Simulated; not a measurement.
## Atomic calculation for Ar⁺

System: the Ar⁺ ion in the configuration [Ne] 3s2 3p5.
Method: scalar-relativistic Kohn-Sham, PBE, spin-unpolarised, spherical densities, point nucleus (the in-house radial solver).

Summary:

| quantity | value |
| --- | --- |
| outcome | converged |
| total energy | −528.639777 hartree |
| kinetic energy | 531.427507 hartree |
| electron–nucleus energy | −1253.4561 hartree |
| Hartree energy | 223.796862 hartree |
| exchange–correlation energy | −30.408001 hartree |
| radius at density 0.001 e/bohr³ | 3.44 bohr |
| SCF iterations | 13 |
| hardware | 1 CPU thread, shared host |

Input file:
```
Z 18
configuration [Ne] 3s2 3p5
relativity scalar-relativistic
functional pbe,pbe
spin unpolarised
nucleus point
c 137.035999084
```

Energies in input and log are in hartree, lengths in bohr.

The program's output:
```
1s      1   2.0000        -115.19254165
2s      1   2.0000         -11.42489075
2p      1   6.0000          -8.96013804
3s      1   2.0000          -1.34860540
3p      1   5.0000          -0.81286121
Etot -528.6397767415674
Ekin 531.4275074206626
Encl -1253.4561451267593
Eh 223.796861943206
Exc -30.408000978676654
err 2.051335328516264e-09
it 13
```

Orbitals:

```csv
orbital,occupation,energy (eV),⟨r⟩ (bohr),outer maximum (bohr)
1s,2,−3134.5,0.08573,0.0561
2s,2,−310.887,0.4139,0.339
2p,6,−243.818,0.3765,0.281
3s,2,−36.697,1.368,1.16
3p,5,−22.119,1.553,1.26
```

Slater integrals of the outer shells (hartree):

```
 integral   value
F0(3p,3p)  0.5833
F2(3p,3p)  0.2919
F0(3p,3s)  0.6179
G1(3p,3s)  0.4081
F0(3p,2p)  0.7989
F2(3p,2p)  0.1371
G0(3p,2p)  0.0539
G2(3p,2p)  0.0544
```

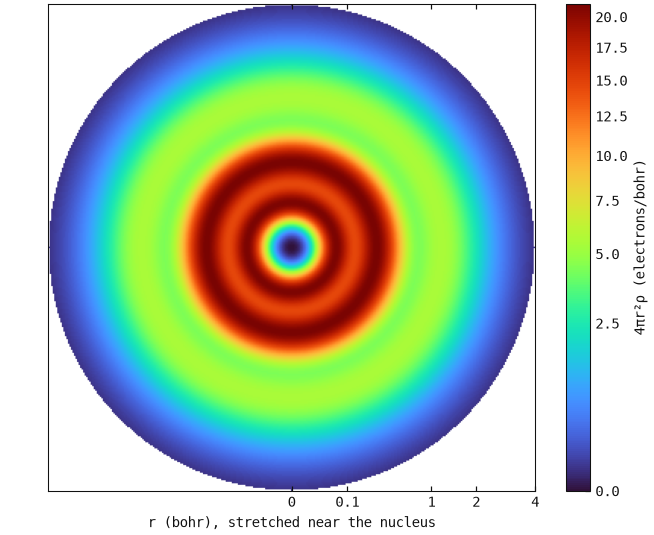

The radial density 4πr²ρ as a disc about the nucleus, with the radius drawn as r to the power 0.4. There are 3 maxima, at r = 0.0585, 0.292 and 1.19 bohr, parted by minima at 0.141 and 0.800 bohr, inside which lie 2.2 and 10.4 electrons.

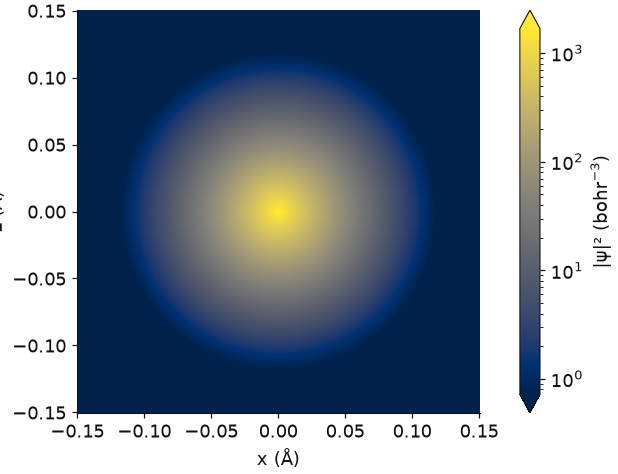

The 1s orbital. The radial function comes from the spherical calculation and is multiplied by a real spherical harmonic; the overall sign is chosen so that the largest lobe of P(r) is positive; at the scalar-relativistic level it is the large component. In the xz plane through the nucleus, the colour gives |ψ|² on a logarithmic scale. (1 bohr = 0.529 Å.) It has no angular node and no radial node. The maximum of P² lies at 0.0561 bohr, ⟨r⟩ = 0.0857 bohr, 90 % of the charge lies within 0.153 bohr, and the eigenvalue is −3135 eV, with 2 electrons in the shell.

Cost: the run behind this took 0.06 s (wall time) on one thread (processor not recorded).
